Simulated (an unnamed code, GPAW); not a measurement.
# TePdS (model structure) sheet: optical absorption, part 2 of 2

Aim: how much light one layer of TePdS (model structure) absorbs, and at which energies. The cell was made here by substitution or stacking, whether or not such a phase is known. The cell is first relaxed with the unnamed code.

GPAW 26.7.0; DFT, RPBE, plane-wave PAW (GPAW data sets), scalar-relativistic, RPA, optical limit.

So far: The starting structure; Relaxation.

**3. Ground state**

First the ground state: is it a metal or has it a gap?

This step: DFT, RPBE, plane-wave PAW (GPAW data sets), scalar-relativistic, ground state (GPAW 26.7.0).

The cell differs from the one that the last finished run ended in (c 28.949 → 18.665 Å).

gs.py reads:

```python
from ase import Atoms
from ase.dft.bandgap import bandgap
from gpaw import GPAW, PW, FermiDirac

atoms = Atoms(['Te', 'Pd', 'S'],
              cell=[[3.838809520102, -0.000000000029, 0.000000000000],
                    [-1.919404760026, 3.324506564712, 0.000000000000],
                    [0.000000000000, 0.000000000000, 18.665272670000]],
              scaled_positions=[[0.666666666667, 0.333333333333, 0.570171328800],
                                [1.000000000000, 1.000000000000, 0.492763063400],
                                [0.333333333333, 0.666666666667, 0.429828671200]],
              pbc=[True, True, False])
atoms.calc = GPAW(mode=PW(400), xc='RPBE', kpts={'size': (7, 7, 1), 'gamma': True},
                  occupations=FermiDirac(0.05), maxiter=150, txt='gs.txt')
print('energy (eV)', atoms.get_potential_energy())
print('Fermi level (eV)', atoms.calc.get_fermi_level())
print('valence electrons', atoms.calc.get_number_of_electrons())
print('gap (eV)', bandgap(atoms.calc, output=None)[0])
print('direct gap (eV)', bandgap(atoms.calc, direct=True, output=None)[0])
atoms.calc.write('gs.gpw')
```

The run is started by

```console
> OMP_NUM_THREADS=1 python gs.py
```

Numbers of over 12 decimals in the logs are rounded to 6 here.

The log of the run:

```text
__  _  _
 | _ |_)|_||  |
 |__||  | ||/\| - 26.7.0

Versions:
  Python: 3.12.14
  ASE:    3.29.0
  Numpy:  2.5.5
  Scipy:  1.18.1
  Libxc:  7.0.0

Input parameters:
  mode=PW(ecut=400.0),
  kpts=MonkhorstPack(size=(7, 7, 1), gamma=True),
  maxiter=150,
  occupations=Occupations(name='fermi-dirac', width=0.05, fixmagmom=False),
  xc=XC(name='RPBE')

Diagonalizing LCAO Hamiltonian
Converting LCAO to pw mode

            TePd

        S

Atoms  # Å, Bohr magnetons
|   | symbol |        x |        y |         z |    initial magnetic moments |
| 0 |     Te | 1.919405 | 1.108169 | 10.642403 | ( 0.0000,  0.0000,  0.0000) |
| 1 |     Pd | 1.919405 | 3.324507 |  9.197557 | ( 0.0000,  0.0000,  0.0000) |
| 2 |      S | 0.000000 | 2.216338 |  8.022869 | ( 0.0000,  0.0000,  0.0000) |

Unit cell  # Å
| periodic |         x |         y |         z |   lengths |     angles |
|      yes |  3.838810 | -0.000000 |  0.000000 |  3.838810 |  90.000000 |
|      yes | -1.919405 |  3.324507 |  0.000000 |  3.838810 |  90.000000 |
|       no |  0.000000 |  0.000000 | 18.665273 | 18.665273 | 120.000000 |

Number of symmetries: 6
Symmetry operations  # r_c * U_cc + t_c -> r_c
|   | kind |            matrix            |
| 0 |  σ   |  1, 1, 0,  0,-1, 0,  0, 0, 1 |
| 1 |  E   |  1, 0, 0,  0, 1, 0,  0, 0, 1 |
| 2 |  C3  |  0, 1, 0, -1,-1, 0,  0, 0, 1 |
| 3 |  σ   |  0,-1, 0, -1, 0, 0,  0, 0, 1 |
| 4 |  σ   | -1, 0, 0,  1, 1, 0,  0, 0, 1 |
| 5 |  C3  | -1,-1, 0,  1, 0, 0,  0, 0, 1 |

BZ-sampling:
  Number of BZ points: 49
  Number of IBZ points: 8

  Monkhorst-Pack size: [7, 7, 1]
  Monkhorst-Pack shift: [0, 0, 0]

K-points  # in reciprocal-cell coordinates
|   |                                coordinates |     weight |
| 0 | (  0.00000000,   0.00000000,   0.00000000) | 0.02040816 |
| 1 | (  0.14285714,   0.00000000,   0.00000000) | 0.12244898 |
| 2 | (  0.28571429,  -0.14285714,   0.00000000) | 0.12244898 |
| 3 | (  0.28571429,   0.00000000,   0.00000000) | 0.12244898 |
| 4 | (  0.42857143,  -0.14285714,   0.00000000) | 0.24489796 |
| 5 | (  0.42857143,   0.00000000,   0.00000000) | 0.12244898 |
| 6 | (  0.42857143,   0.28571429,   0.00000000) | 0.12244898 |
| 7 | (  0.42857143,   0.42857143,   0.00000000) | 0.12244898 |

Plane wave coefficients: 4348
Cutoff: 400.0 eV

Spin-components: 1 (collinear spins)
Bands:           20
Projectors:      16
Spin-degeneracy: 2
Datatype:        complex128

Parallelization:
  kpt:    1
  domain: 1
  band:   1

Density:
  Valence electrons: 28.0
  Components: 1
  Grid points: [18 18 90]
  Charge: 0.0  # |e|

Potential:
  Grid points: [18 18 90]

species:
  Te:
    name:    Tellurium
    id:
    Z:       52.0
    valence: 6
    core:    46
    charge:  0.0  # [|e|]
    compensation charges:
      type: gauss
      rc: 0.36  # [Å]
      lmax: 2
    cutoffs:
      filter: 2.09  # [Å]
      core: 3.17  # [Å]
    projectors
    | kind |    occ | energy [eV] | rcut [Å] |
    |   5s |  2.000 |     -15.026 |    1.180 |
    |   5p |  4.000 |      -5.917 |    1.196 |
    |    s |        |      12.185 |    1.180 |
    |    p |        |      21.294 |    1.196 |
    |    d |        |       0.000 |    1.238 |

    Using partial waves for Te as LCAO basis

  Pd:
    name:    Palladium
    id:
    Z:       46.0
    valence: 16
    core:    30
    charge:  0.0  # [|e|]
    compensation charges:
      type: gauss
      rc: 0.38  # [Å]
      lmax: 2
    cutoffs:
      filter: 2.38  # [Å]
      core: 2.28  # [Å]
    projectors
    | kind |    occ | energy [eV] | rcut [Å] |
    |   5s |  0.000 |      -3.225 |    1.228 |
    |   4p |  6.000 |     -51.131 |    1.360 |
    |   5p |  0.000 |      -0.373 |    1.360 |
    |   4d | 10.000 |      -3.964 |    1.228 |
    |    s |        |      23.987 |    1.228 |
    |    d |        |      23.247 |    1.228 |

    Using partial waves for Pd as LCAO basis

  S:
    name:    Sulfur
    id:
    Z:       16.0
    valence: 6
    core:    10
    charge:  0.0  # [|e|]
    compensation charges:
      type: gauss
      rc: 0.24  # [Å]
      lmax: 2
    cutoffs:
      filter: 1.77  # [Å]
      core: 1.66  # [Å]
    projectors
    | kind |    occ | energy [eV] | rcut [Å] |
    |   3s |  2.000 |     -17.247 |    0.974 |
    |   3p |  4.000 |      -6.991 |    0.979 |
    |    s |        |       9.964 |    0.974 |
    |    p |        |      20.220 |    0.979 |
    |    d |        |       0.000 |    0.900 |

    Using partial waves for S as LCAO basis

Reference energy: -332897.134598  # eV

eigensolver:
  PPCG
  Converge bands: occupied
  niter=2

density mixing:
  MSR1-Mixer
  Pratt-step length: 0.05
  Maximum mixing coefficient: 0.75
  Old densities: 10
  SVD Regularization: 0.005
  Good broyden scale: 1.0
  Trust region scale: 1.0
  Backstep threshold: 4.0
  History deletion threshold: 6.0
  Fourier metric: weight=20.0, sigma=0.015

occupation numbers:
  Fermi-Dirac:
    width: 0.0500  # eV

poisson solver:
  ecut: 3200.0  # eV

xc functional:
  name: RPBE with 2 nearest neighbor stencil

convergence criteria:
- Maximum [total energy] change in last 3 cyles: 0.0005 eV / valence electron
- Maximum integral of absolute [dens]ity change: 0.0001 electrons / valence electron
- Maximum integral of absolute [eigenst]ate change: 4e-08 eV^2 / valence electron
maximum number of iterations: 150

SCF iterations
|iter     |      energy | eigst |  dens |
|iter:   1||  -15.055901 | +0.48 |       |
|iter:   2||  -12.694397 | -0.70 | -0.80 |
|iter:   3||  -10.612451 | -0.31 | -0.93 |
|iter:   4||  -10.485373 | -1.14 | -1.35 |
|iter:   5||  -10.383114 | -1.84 | -1.47 |
|iter:   6||  -10.361154 | -2.34 | -1.68 |
|iter:   7||  -10.359362 | -2.97 | -2.31 |
|iter:   8||  -10.359364c| -3.58 | -2.91 |
|iter:   9||  -10.359390c| -4.07 | -3.51 |
|iter:  10||  -10.359395c| -4.48 | -4.11c|
|iter:  11||  -10.359398c| -4.90 | -4.49c|
|iter:  12||  -10.359398c| -5.28 | -4.99c|
|iter:  13||  -10.359399c| -5.70 | -5.38c|
|iter:  14||  -10.359399c| -6.09 | -5.79c|
|iter:  15||  -10.359399c| -6.53 | -6.03c|
|iter:  16||  -10.359399c| -6.98 | -6.25c|
|iter:  17||  -10.359399c| -7.34 | -6.53c|
|iter:  18||  -10.359399c| -7.70c| -6.47c|

Converged in 18 steps
Energy contributions relative to reference atoms: (reference = -332897.134598)

Energy contributions:
  Kinetic:           0.376282
  Coulomb:          -6.834378
  Zero:              0.138536
  External:          0.000000
  Xc:               -4.039539
  Entropy:          -0.000599
  Spinorbit:         0.000000
  ----------------------------
  Free energy:     -10.359699
  Extrapolated:    -10.359399

dipole moment: (-4.255336, -10.775906, 0.143852)  # |e|*Ang

Fermi level: -1.792
Eigenvalues  # (at kpt = [0.000, 0.000, 0.000])
| band index |      eig [eV] | occ [0-2] |
|          0 |       -52.849 |     2.000 |
|        ... |               |           |
|          6 |        -6.799 |     2.000 |
|          7 |        -6.665 |     2.000 |
|          8 |        -5.090 |     2.000 |
|          9 |        -5.090 |     2.000 |
|         10 |        -3.667 |     2.000 |
|         11 |        -2.481 |     2.000 |
|         12 |        -2.070 |     1.992 |
|         13 |        -2.070 |     1.992 |
|         14 |         0.074 |     0.000 |
|         15 |         0.074 |     0.000 |
|         16 |         2.091 |     0.000 |
|         17 |         3.224 |     0.000 |
|         18 |         3.266 |     0.000 |
|         19 |         3.708 |     0.000 |

Gap: 0.561 eV
Transition (v -> c):
  (s=0, k=0, n=13, [0.00, 0.00, 0.00]) -> (s=0, k=6, n=14, [0.43, 0.29, 0.00])
Direct/indirect transitions are different
Direct gap: 1.001 eV
Transition at: (s=0, k=2, n=13, [0.29, -0.14, 0.00])
vacuum-level: 3.322  # V

--- standard output ---
energy (eV) -10.359399
Fermi level (eV) -1.792389
valence electrons 28.0
gap (eV) 0.561318
direct gap (eV) 1.001183
```

This step gave:

| Quantity | Value |
| --- | --- |
| energy | -10.36 eV |
| Fermi energy | -1.792 eV |
| gap on the k-mesh | 0.5613 eV |
| direct gap on the mesh | 1.001 eV |
| electrons | 28 |

There is a gap, 0.56 eV on this mesh (points off the mesh can give less), so no carriers' term is needed.

**4. Bands for the response**

The response needs many more empty bands than the density does.

This step: DFT, RPBE, plane-wave PAW (GPAW data sets), scalar-relativistic, bands at fixed density (GPAW 26.7.0).

nscf.py reads:

```python
from ase.dft.bandgap import bandgap
from gpaw import GPAW, FermiDirac

calc = GPAW('gs.gpw').fixed_density(kpts={'size': (24, 24, 1), 'gamma': True}, nbands=59, convergence={'bands': 53},
                                    occupations=FermiDirac(0.001), txt='nscf.txt')
print('gap (eV)', bandgap(calc, output=None)[0])
print('direct gap (eV)', bandgap(calc, direct=True, output=None)[0])
print('top band over the Fermi level (eV)', min(calc.get_eigenvalues(kpt=k)[52] for k in range(len(calc.get_ibz_k_points()))) - calc.get_fermi_level())
calc.write('full.gpw', mode='all')
```

The run is started by

```console
> OMP_NUM_THREADS=1 python nscf.py
```

The log of the run:

```text
Diagonalizing LCAO Hamiltonian
Converting LCAO to pw mode
convergence criteria:
- Maximum integral of absolute [eigenst]ate change: 4e-08 eV^2 / valence electron
maximum number of iterations: 150

SCF iterations
|iter     |      energy | eigst |  dens |
|iter:   1||             | +3.43 |       |
|iter:   2||             | +2.12 |       |
|iter:   3||             | +1.24 |       |
|iter:   4||             | +0.12 |       |
|iter:   5||             | -0.67 |       |
|iter:   6||             | -1.56 |       |
|iter:   7||             | -2.17 |       |
|iter:   8||             | -2.90 |       |
|iter:   9||             | -3.40 |       |
|iter:  10||             | -3.94 |       |
|iter:  11||             | -4.35 |       |
|iter:  12||             | -4.80 |       |
|iter:  13||             | -5.17 |       |
|iter:  14||             | -5.57 |       |
|iter:  15||             | -5.95 |       |
|iter:  16||             | -6.28 |       |
|iter:  17||             | -6.54 |       |
|iter:  18||             | -6.77 |       |
|iter:  19||             | -6.94 |       |
|iter:  20||             | -7.08 |       |
|iter:  21||             | -7.20 |       |
|iter:  22||             | -7.32 |       |
|iter:  23||             | -7.43c|       |
SCF steps: 23
  __  _  _
 | _ |_)|_||  |
 |__||  | ||/\| - 26.7.0

Versions:
  Python: 3.12.14
  ASE:    3.29.0
  Numpy:  2.5.5
  Scipy:  1.18.1
  Libxc:  7.0.0

Input parameters:
  mode=PW(ecut=400.0),
  convergence={'bands': 53},
  gpts=array([18, 18, 90]),
  kpts=MonkhorstPack(size=(24, 24, 1), gamma=True),
  maxiter=150,
  nbands=59,
  occupations=Occupations(name='fermi-dirac', width=0.001, fixmagmom=False),
  parallel={},
  xc=XC(name='RPBE')

--- standard output ---
gap (eV) 0.508478
direct gap (eV) 0.776313
top band over the Fermi level (eV) 17.678161
```

Read-outs, printed or worked out from the files:

| Item | Value |
| --- | --- |
| gap on the k-mesh | 0.5085 eV |
| direct gap on the mesh | 0.7763 eV |

**5. Dielectric function, RPA**

Local fields let the induced charge screen the field inside the cell, which as a rule lowers ε, most along directions where the density is uneven.

This step: DFT, RPBE, plane-wave PAW (GPAW data sets), scalar-relativistic, RPA, optical limit (GPAW 26.7.0).

df.py reads:

```python
from gpaw.response.df import DielectricFunction

df = DielectricFunction('full.gpw', frequencies={'type': 'nonlinear', 'domega0': 0.03, 'omega2': 8},
                        ecut=80,
                        eta=0.05,
                        nbands=53,
                        truncation='2D',
                        txt='df.txt')
for direction in ['x', 'z']:
    df.get_polarizability(xc='RPA', direction=direction, filename=f'df_{direction}.csv')
```

The run is started by

```console
> OMP_NUM_THREADS=1 python df.py
```

The log of the run:

```text
Using integrator: PointIntegrator
NonLinearFrequencyDescriptor(from 0.000 to 70.275 eV, 506 points)
Nonperiodic BCs:  [False False  True]
Using integrator: PointIntegrator
NonLinearFrequencyDescriptor(from 0.000 to 70.275 eV, 506 points)
Nonperiodic BCs:  [False False  True]

Calculating chi0 body with:
    Ground state adapter containing:
    Number of spins: 1
    Number of kpoints: 576
    Number of irreducible kpoints: 61
    Number of completely occupied states: 14
    Number of partially occupied states: 14

    Linear response parametrization:
    q_c: [0.0, 0.0, 0.0]
    Number of frequency points: 506
    Planewave cutoff: 80.0
    Number of bands: 53
    Number of planewaves: 381
    Broadening (eta): 0.05

Integrating chi0 body.

Symmetries of q_c:
    Direct symmetries (Uq -> q): 6
    Indirect symmetries (TUq -> q): 6
In total 12 allowed symmetries.

61 groups of equivalent kpoints. 89.409722% reduction.

Integral kind: spectral function

Calculating chi0 optical extensions with:
    Ground state adapter containing:
    Number of spins: 1
    Number of kpoints: 576
    Number of irreducible kpoints: 61
    Number of completely occupied states: 14
    Number of partially occupied states: 14

    Linear response parametrization:
    Number of frequency points: 506
    Planewave cutoff: 80.0
    Number of bands: 53
    Number of planewaves: 381
    Broadening (eta): 0.05
Integrating chi0 head and wings.

Symmetries of q_c:
    Direct symmetries (Uq -> q): 6
    Indirect symmetries (TUq -> q): 6
In total 12 allowed symmetries.

61 groups of equivalent kpoints. 89.409722% reduction.

Integral kind: spectral function wings
```

Read-outs, printed or worked out from the files:

| Quantity | Value |
| --- | --- |
| static polarisability along x | 12.52 Å |

Some rows of df_x.csv (energy; Re and Im without local fields; Re and Im with them):

```text
0.000000, 14.714768, 0.000000, 12.524443, -0.000000
0.460735, 17.395208, 0.778861, 14.704297, 0.632112
0.943989, 12.277079, 20.180751, 10.756946, 16.690105
1.451455, 0.727851, 14.969543, 1.393391, 12.479472
1.984998, 0.441477, 7.896538, 0.753798, 6.416666
2.546682, -2.699115, 8.889578, -0.252935, 7.798102
3.138794, -3.034240, 3.614602, -2.360724, 4.324905
3.763875, -1.460195, 1.760175, -1.389695, 2.088835
4.424758, -0.527453, 1.421393, -0.601856, 1.471601
5.124608, -0.239860, 1.258072, -0.323297, 1.351266
5.866977, 0.732798, 1.679301, 0.379562, 1.669622
6.655862, -0.258441, 2.232827, -0.393600, 2.072067
7.495775, -0.860347, 2.460950, -0.745113, 2.240266
8.391833, -0.476962, 1.107217, -0.684377, 0.990349
9.349861, -0.152679, 1.552189, -0.269156, 1.147602
10.376517, -0.241528, 1.619625, -0.256280, 1.099963
11.479449, -0.845478, 1.158315, -0.670468, 0.940908
12.667487, -1.000410, 0.984144, -0.683823, 0.720072
13.950874, -0.929734, 0.581064, -0.535697, 0.582737
```

The absorbance of the free sheet, E ∥ x has structure finer than the step of the table below, so its rows give means over 1 eV, whole bins alone (the curve runs from 0 to 15.0 eV). Peaks (eV: height): 1.2: 11.1, 2.6: 11.5, 4.1: 6.24, 6.4: 10.6, 7.2: 11.2, 9.5: 7.83, 10.7: 9.13.

Sum at mesh points, not converged in k; values under the direct gap are tails of Lorentzian lines. Absorbance of the free sheet, E ∥ x against photon energy; means over each step:

| photon energy (eV) | absorbance of the free sheet, E ∥ x (%) |
| --- | --- |
| 1 | 7.16 |
| 2 | 9.26 |
| 3 | 8.53 |
| 4 | 5.10 |
| 5 | 4.43 |
| 6 | 6.56 |
| 7 | 8.88 |
| 8 | 6.67 |
| 9 | 6.05 |
| 10 | 6.38 |
| 11 | 7.80 |
| 12 | 6.30 |
| 13 | 5.55 |
| 14 | 4.94 |

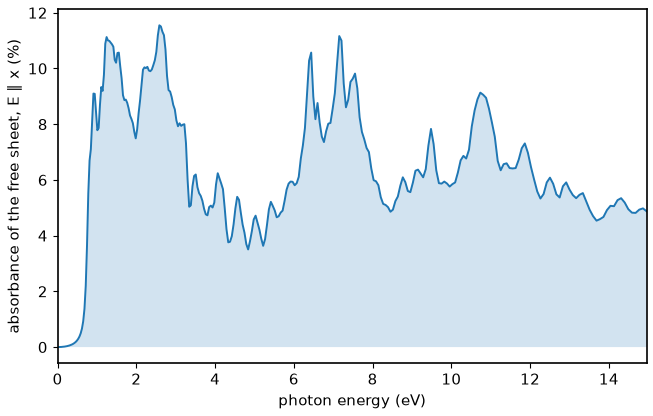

Absorbance of the free sheet, E ∥ x against photon energy.

The Im polarisability per area has structure finer than the step of the table below, so its rows give means over 1 eV, whole bins alone (the curve runs from 0 to 15.0 eV). Peaks (eV: height): E ∥ x 0.9: 17.3, 1.2: 15.9; E ∥ z 3.9: 0.0834, 7.3: 0.197, 10.2: 0.206, 12.0: 0.283, 13.3: 0.283.

Sum at mesh points, not converged in k; values under the direct gap are tails of Lorentzian lines. Im polarisability per area against photon energy; means over each step:

| photon energy (eV) | E ∥ x (Å) | E ∥ z (Å) |
| --- | --- | --- |
| 1 | 11.3 | 0.00637 |
| 2 | 8.20 | 0.0333 |
| 3 | 5.09 | 0.0291 |
| 4 | 2.14 | 0.0415 |
| 5 | 1.46 | 0.0714 |
| 6 | 1.83 | 0.0900 |
| 7 | 2.19 | 0.159 |
| 8 | 1.43 | 0.131 |
| 9 | 1.12 | 0.130 |
| 10 | 1.07 | 0.184 |
| 11 | 1.22 | 0.178 |
| 12 | 0.884 | 0.247 |
| 13 | 0.712 | 0.254 |
| 14 | 0.584 | 0.229 |

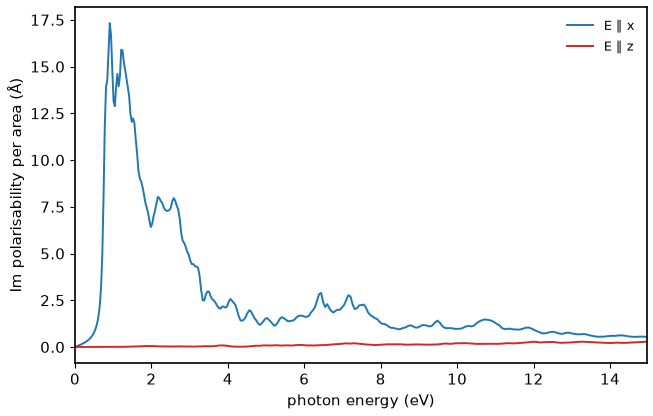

Im polarisability per area against photon energy.

**6. Outcome**

| Item | Value |
| --- | --- |
| static polarisability along x | 12.5 Å |

At this level (RPBE, RPA) the TePdS sheet has a static in-plane polarisability of 12.52 Å and absorbs 10.0 % of green light at normal incidence. On the mesh the gap is 0.51 eV and the least direct gap 0.78 eV, so on this mesh the band edges lie at different points. Excitons and phonon-assisted transitions are missing; RPBE gaps are as a rule too small, which pulls the onset down and the polarisability up. Spin-orbit coupling is left out although heavy atoms are present. GPAW gives the polarisability directly, with the Coulomb interaction cut off across the sheet. In this version of GPAW the matrix elements of the optical limit are incomplete, which can lower ε − 1 by up to a tenth where first-row anions or d states rule, and shift it by more in d metals. The sum runs over mesh points 0.08 Å⁻¹ apart with no interpolation, so peaks are partly noise of the mesh; over so small a direct gap single mesh points weigh heavily, so ε∞, n and their changes from run to run can be far off. Besides steps told in other documents, this task had 1 step that the program refused or didn't finish; those not told in a step above aren't shown.

[Machine, clock and banner lines and Python warnings are left out of the logs.]

[Logs are printed without paths, hosts, clocks, repeated set-up lines and the standing remarks that a program may print on its own settings, such as how far it seeks lower states.]

[Hosts, paths, dates, database ids (printed as entryN), source tags and the programs' standing remarks are cut or masked in the printed files.]
